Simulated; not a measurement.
# Heat capacity of YCu from its phonons

YCu (space group Pm3̄m, No. 221), a = 3.425 Å. The phonons behind the curve were computed with PBEsol from force constants that density-functional perturbation theory gave on 4 × 4 × 4 wavevectors (a plane-wave cutoff of 420 eV and 12 × 12 × 12 k-points), at the computed lattice constants.

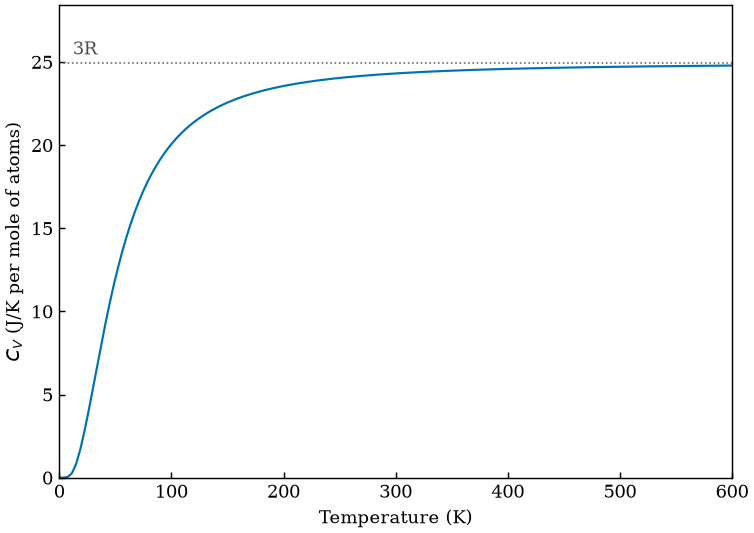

At 300 K the heat capacity is 24.3 J/K per mole of atoms, 97 % of the classical 3R = 24.9. It passes half of the classical value at 52 K. The highest phonon frequency is 173 cm⁻¹, which corresponds to 249 K: far below that temperature the stiffest modes are hardly excited. The calculation is harmonic and at constant volume, so a measured heat capacity at constant pressure lies somewhat higher at high temperature.

Whether YCu takes this structure at room conditions isn't tested here.

Cost of the run (DFPT phonons, PBEsol, YCu, 2 atoms, k-mesh 12×12×12, cutoff 420 eV, q-mesh 4×4×4): 5.6 min of wall time on 4 threads of Arm Neoverse V1, shared host.
